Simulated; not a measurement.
**NO+ (triplet): correlated methods under varied settings at distance N1–O2 = 1.127 Å**

What do other methods and options give for NO+ (triplet) at this geometry, and how long do they take?

Program: an electronic-structure code, Gaussian basis. Level of theory: the settings change from run to run. These are calculated values, not measurements.

32 further runs of the same task are left out: 3 for a known fault of the program, 27 that didn't finish, 2 set aside as unsound or not needed. Runs told in other sessions of the task aren't counted.

### 1 The geometry

The geometry derives from a PBE0/def2-TZVP stationary point (not a proven minimum). One bond is set to the value named and the two fragments are kept rigid.

2 atoms, charge 1, spin multiplicity 3.

Atoms are counted from 1 here; the program's logs count them from 0.

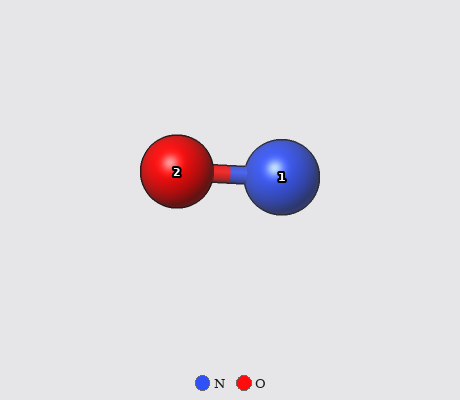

The geometry (nitrogen blue, oxygen red); atoms are numbered from 1 in the order of the file.

### 2 CISD/6-31G

in.yaml reads:

```yaml
crystal:
  periodic: [false, false, false]
  atoms:
    - {symbol: N, position_ang: [0.000000, 0.000000, 0.000000]}
    - {symbol: O, position_ang: [0.000000, 0.000000, 1.127000]}
basis:
  gaussian: {orbitals: 6-31G}
total_charge: 1
magnetization: {spin_polarized: false, initial_magnetization: 2}
hamiltonian: {pseudopotentials: {relativity: none}}
correlation: {active_space: {ras: {orbitals: [4, 2, 10], electrons: 10, max_holes: 2, max_particles: 2}, fixed_orbitals: true}}
```

Command:

```bash
$ dft run in.yaml --threads 1 --pin off --events-out ev --progress --plain --max-ram 2393MiB
```

The program printed:

```text
Functional definition: HF
  name "HF"
  cite "Fock, Z. Phys. 61, 126 (1930) doi:10.1007/BF01340294"
  parent pbe
  exchange = exact_x
  correlation = 0
212 factors; integrals over basis functions are off by at most 8.2e-5 eV
mean field evaluation 1: about -3495.9348 eV, gradient 3.3e1 eV
mean field evaluation 2: about -3495.9661 eV, gradient 3.3e1 eV
mean field evaluation 4: about -3498.4633 eV, gradient 4.5e0 eV
mean field evaluation 8: about -3498.7867 eV, gradient 4.0e-1 eV
mean field evaluation 16: about -3498.7911 eV, gradient 1.5e-6 eV
mean field evaluation 32: about -3498.4627 eV, gradient 2.9e-6 eV
mean field evaluation 64: about -3499.5527 eV, gradient 1.7e-2 eV
mean field evaluation 96: about -3498.9048 eV, gradient 4.5e0 eV
mean field evaluation 128: about -3498.4317 eV, gradient 4.5e0 eV
mean field -3499.53913718 eV, -128.6056912186 hartree, gradient 7.6e-6 eV, S^2 2.000000; 11 other end points of the search recorded, 0 dependent functions left out
reference -3499.53913718 eV, -128.6056912186 hartree; 8, 6 occupied and 10, 12 virtual orbitals, 212 factors
state -3504.23039074 eV, -128.7780916071 hartree
Total energy: -3504.23039074 eV, -128.7780916071 hartree
```

Wall time 0.79 s (1 thread of AMD EPYC 7B13, shared host).

From the report: 4,580 determinants.

### 3 CASSCF(4,5)/6-31G

in.yaml reads:

```yaml
crystal:
  periodic: [false, false, false]
  atoms:
    - {symbol: N, position_ang: [0.000000, 0.000000, 0.000000]}
    - {symbol: O, position_ang: [0.000000, 0.000000, 1.127000]}
basis:
  gaussian: {orbitals: 6-31G}
total_charge: 1
magnetization: {spin_polarized: false, initial_magnetization: 2}
correlation: {active_space: {window: {electrons: 4, orbitals: 5}, states: [{multiplicity: 3, weights: [1, 0.5, 1]}]}}
```

Same command.

The program printed:

```text
Functional definition: HF
  name "HF"
  cite "Fock, Z. Phys. 61, 126 (1930) doi:10.1007/BF01340294"
  parent pbe
  exchange = exact_x
  correlation = 0
339 factors; integrals over basis functions are off by at most 5.2e-8 eV
mean field evaluation 1: about -3495.9348 eV, gradient 3.3e1 eV
mean field evaluation 2: about -3495.9662 eV, gradient 3.3e1 eV
mean field evaluation 4: about -3498.4634 eV, gradient 4.5e0 eV
mean field evaluation 8: about -3498.7868 eV, gradient 4.0e-1 eV
mean field evaluation 16: about -3498.7912 eV, gradient 1.5e-6 eV
mean field evaluation 32: about -3498.4628 eV, gradient 2.9e-6 eV
mean field evaluation 64: about -3499.5528 eV, gradient 1.7e-2 eV
mean field evaluation 96: about -3498.9017 eV, gradient 4.5e0 eV
mean field evaluation 128: about -3498.4317 eV, gradient 4.5e0 eV
mean field -3499.53920212 eV, -128.6056936051 hartree, gradient 7.6e-6 eV, S^2 2.000000; 11 other end points of the search recorded, 0 dependent functions left out
reference -3499.53920212 eV, -128.6056936051 hartree; 8, 6 occupied and 10, 12 virtual orbitals, 339 factors
state -3501.24155299 eV, -128.6682538456 hartree
state -3499.81910063 eV, -128.6159796856 hartree
state -3499.78282473 eV, -128.6146465709 hartree
1 active orbitals were swapped for others, from the solution at -3499.95496136 eV, -128.6209724755 hartree to that at -3500.37357122 eV, -128.6363561037 hartree; typed "places" are swapped only where nearly empty or full, and so, without "given_window_search", are "orbital_numbers", "shells" and a window whose orbitals a file names under [Active]
Total energy: -3500.37357122 eV, -128.6363561037 hartree
```

Run time: 1.2 s. Hardware: 1 thread of AMD EPYC 7B13, shared host.

From the report: 100 determinants; active occupations (of the averaged states) 1.49, 1.44, 0.56, 0.51, 0.00.

### 4 NEVPT2(10,6)/6-31G

in.yaml reads:

```yaml
crystal:
  periodic: [false, false, false]
  atoms:
    - {symbol: N, position_ang: [0.000000, 0.000000, 0.000000]}
    - {symbol: O, position_ang: [0.000000, 0.000000, 1.127000]}
basis:
  gaussian: {orbitals: 6-31G, fitting: {mean_field: def2-universal-jkfit}}
total_charge: 1
magnetization: {spin_polarized: false, initial_magnetization: 2}
correlation: {method: sc_nevpt2, electrons: outside_noble_gas, active_space: {window: {electrons: 10, orbitals: 6}}}
accuracy: high
```

Launched as before.

The program printed:

```text
Functional definition: HF
  name "HF"
  cite "Fock, Z. Phys. 61, 126 (1930) doi:10.1007/BF01340294"
  parent pbe
  exchange = exact_x
  correlation = 0
154 factors; integrals over basis functions are off by at most 3.6e-3 eV
mean field evaluation 1: about -3495.9562 eV, gradient 3.3e1 eV
mean field evaluation 2: about -3491.4376 eV, gradient 5.5e1 eV
mean field evaluation 4: about -3498.6079 eV, gradient 3.3e0 eV
mean field evaluation 8: about -3498.7878 eV, gradient 2.7e-1 eV
mean field evaluation 16: about -3499.5377 eV, gradient 2.7e-8 eV
mean field evaluation 32: about -3497.3320 eV, gradient 2.1e1 eV
mean field evaluation 64: about -3499.5202 eV, gradient 1.1e0 eV
mean field -3499.53772698 eV, -128.6056393946 hartree, gradient 2.7e-8 eV, S^2 2.000000; 11 other end points of the search recorded, 0 dependent functions left out
reference -3499.53772698 eV, -128.6056393946 hartree; 8, 6 occupied and 10, 12 virtual orbitals, 154 factors
state -3499.55084328 eV, -128.6061214098 hartree
state -3499.55084328 eV, -128.6061214098 hartree; corrected -3502.94025467 eV, -128.7306799811 hartree
state -3498.97144555 eV, -128.5848289359 hartree
state -3498.97144555 eV, -128.5848289359 hartree; corrected -3504.67343476 eV, -128.7943731743 hartree
state -3498.97144555 eV, -128.5848289359 hartree; corrected -3504.67343476 eV, -128.7943731743 hartree
the orbitals are reached from a further start. From the first start the search ends at -3499.55084320 eV, -128.6061214070 hartree
WARN: the results are in doubt because another end's mean lies 0.579 eV lower, and its corrected mean 1.733 eV higher
Total energy: -3504.67343476 eV, -128.7943731743 hartree
In doubt: another end's mean lies 0.579 eV lower, and its corrected mean 1.733 eV higher
```

Run time: 0.42 s. Hardware: 1 thread of AMD EPYC 7B13, shared host.

From the report: 12 determinants; active occupations 2.00, 2.00, 1.99, 1.99, 1.01, 1.01. Mind the lines of doubt at the end of the log.

### 5 CCSD(T) on ROHF/def2-SVP

in.yaml reads:

```yaml
crystal:
  periodic: [false, false, false]
  atoms:
    - {symbol: N, position_ang: [0.000000, 0.000000, 0.000000]}
    - {symbol: O, position_ang: [0.000000, 0.000000, 1.127000]}
basis:
  gaussian: {orbitals: def2-SVP}
total_charge: 1
magnetization: {spin_polarized: false, initial_magnetization: 2}
correlation: {method: ccsd_t, electrons: outside_noble_gas}
accuracy: high
```

The command is unchanged.

The program printed:

```text
Functional definition: HF
  name "HF"
  cite "Fock, Z. Phys. 61, 126 (1930) doi:10.1007/BF01340294"
  parent pbe
  exchange = exact_x
  correlation = 0
533 factors; integrals over basis functions are off by at most 3.0e-9 eV
mean field evaluation 1: about -3495.1294 eV, gradient 3.4e1 eV
mean field evaluation 2: about -3495.1332 eV, gradient 3.4e1 eV
mean field evaluation 4: about -3497.6059 eV, gradient 5.5e0 eV
mean field evaluation 8: about -3498.0221 eV, gradient 5.4e-1 eV
mean field evaluation 16: about -3498.0275 eV, gradient 2.5e-8 eV
mean field evaluation 32: about -3498.8294 eV, gradient 7.2e-5 eV
mean field evaluation 64: about -3496.1518 eV, gradient 2.5e1 eV
mean field evaluation 96: about -3497.7461 eV, gradient 2.8e-2 eV
mean field evaluation 128: about -3497.7479 eV, gradient 3.2e-1 eV
mean field evaluation 160: about -3498.0275 eV, gradient 5.8e-2 eV
mean field evaluation 192: about -3497.7459 eV, gradient 1.0e-1 eV
mean field evaluation 224: about -3497.7461 eV, gradient 6.6e-2 eV
mean field evaluation 256: about -3497.7408 eV, gradient 6.7e-2 eV
mean field evaluation 288: about -3498.8118 eV, gradient 2.0e0 eV
mean field evaluation 320: about -3497.7461 eV, gradient 1.4e-8 eV
mean field -3498.82939408 eV, -128.5796086407 hartree, gradient 1.4e-8 eV, S^2 2.000000; 11 other end points of the search recorded, 0 dependent functions left out
mean field evaluation 352: about -3499.0669 eV, gradient 1.5e-4 eV
mean field evaluation 384: about -3497.9884 eV, gradient 2.3e-2 eV
determinant -3498.82939408 eV, -128.5796086407 hartree, with singles and doubles -3506.29889458 eV, -128.8541077210 hartree
determinant -3498.02751413 eV, -128.5501400960 hartree, with singles and doubles -3506.73861715 eV, -128.8702672275 hartree
determinant -3497.74613990 eV, -128.5397997837 hartree, with singles and doubles -3505.16518305 eV, -128.8124445907 hartree
determinant -3498.82939408 eV, -128.5796086407 hartree, with singles and doubles -3506.32532016 eV, -128.8550788432 hartree
determinant -3498.02751413 eV, -128.5501400960 hartree, with singles and doubles -3506.74554760 eV, -128.8705219169 hartree
2 core orbitals not correlated: weight in the atoms' cores, before any rotation towards them, 1.000 or more for the frozen orbitals, at most 0.000 for the correlated occupied ones
reference -3498.02751413 eV, -128.5501400960 hartree; 6, 4 occupied and 20, 22 virtual orbitals, 533 factors
second order -8.31374013 eV of doubles, -0.17249846 eV of singles
cycle   1  -8.71803205 eV  change    1.4e-6 eV  update   2.8e-6
cycle   2  -8.71803330 eV  change   -1.3e-6 eV  update   2.1e-6
cycle   3  -8.71803033 eV  change    3.0e-6 eV  update   9.8e-7
cycle   4  -8.71802949 eV  change    8.4e-7 eV  update   5.5e-7
cycle   5  -8.71802928 eV  change    2.1e-7 eV  update   2.2e-7
cycle   6  -8.71802950 eV  change   -2.2e-7 eV  update   1.0e-7
cycle   7  -8.71802955 eV  change   -5.0e-8 eV  update   4.7e-8
cycle   8  -8.71802900 eV  change    5.5e-7 eV  update   7.6e-8
cycle   9  -8.71802902 eV  change   -2.3e-8 eV  update   3.1e-8
cycle  10  -8.71802898 eV  change    4.7e-8 eV  update   1.6e-8
cycle  11  -8.71802898 eV  change   -1.3e-9 eV  update   1.0e-8
cycle  12  -8.71802898 eV  change   -6.2e-9 eV  update   5.6e-9
cycle  13  -8.71802899 eV  change   -6.0e-9 eV  update   3.0e-9
cycle  14  -8.71802899 eV  change   -1.8e-9 eV  update   1.2e-9
cycle  15  -8.71802899 eV  change  -4.9e-10 eV  update  4.5e-10
perturbative correction -0.33946301 eV, -0.0124750355 hartree
Total energy: -3507.08500613 eV, -128.8829967877 hartree
```

It took 2.6 s on 1 thread of AMD EPYC 7B13, shared host.

From the report: correlation -9.0575 eV; T1 0.046; largest double amplitude 0.14.

### 6 MP2 on UHF/6-31G

in.yaml reads:

```yaml
crystal:
  periodic: [false, false, false]
  atoms:
    - {symbol: N, position_ang: [0.000000, 0.000000, 0.000000]}
    - {symbol: O, position_ang: [0.000000, 0.000000, 1.127000]}
basis:
  gaussian: {orbitals: 6-31G}
total_charge: 1
magnetization: {spin_polarized: true, initial_magnetization: 2}
correlation: {method: mp2, electrons: outside_noble_gas}
accuracy: high
output: {forces: true}
```

Same command.

The program printed:

```text
Functional definition: HF
  name "HF"
  cite "Fock, Z. Phys. 61, 126 (1930) doi:10.1007/BF01340294"
  parent pbe
  exchange = exact_x
  correlation = 0
352 factors; integrals over basis functions are off by at most 2.9e-9 eV
mean field evaluation 1: about -3496.2192 eV, gradient 2.6e1 eV
mean field evaluation 2: about -3496.2532 eV, gradient 2.6e1 eV
mean field evaluation 4: about -3498.7682 eV, gradient 2.6e0 eV
mean field evaluation 8: about -3498.8595 eV, gradient 1.5e0 eV
mean field evaluation 16: about -3499.7162 eV, gradient 4.8e-4 eV
mean field evaluation 32: about -3499.6110 eV, gradient 1.3e-7 eV
mean field evaluation 64: about -3499.6110 eV, gradient 7.0e-4 eV
mean field evaluation 96: about -3499.6110 eV, gradient 1.1e-1 eV
mean field -3499.71624895 eV, -128.6121999560 hartree, gradient 5.1e-8 eV, S^2 2.449452; 10 other end points of the search recorded, 0 dependent functions left out
2 core orbitals not correlated: weight in the atoms' cores, before any rotation towards them, 1.000 or more for the frozen orbitals, at most 0.000 for the correlated occupied ones
reference -3499.71624895 eV, -128.6121999560 hartree; 6, 4 occupied and 10, 12 virtual orbitals, 352 factors
second order -4.22575499 eV of doubles, -0.00000000 eV of singles
the calculation of the forces begins
Total energy: -3503.94200394 eV, -128.7674935877 hartree
Atom 0 at     0.000000     0.000000     0.000000 Å, force    -0.000000    -0.000000    -4.659437 eV/Å
Atom 1 at     0.000000     0.000000     1.127000 Å, force     0.000000     0.000000     4.659437 eV/Å
Dipole moment:    -0.000000    -0.000000    -0.421861 e Å
```

It took 0.45 s on 1 thread of AMD EPYC 7B13, shared host.

From the report: ⟨S²⟩ of the determinant 2.449 (pure triplet: 2.00).

(Part 1 of 2 ends here.)
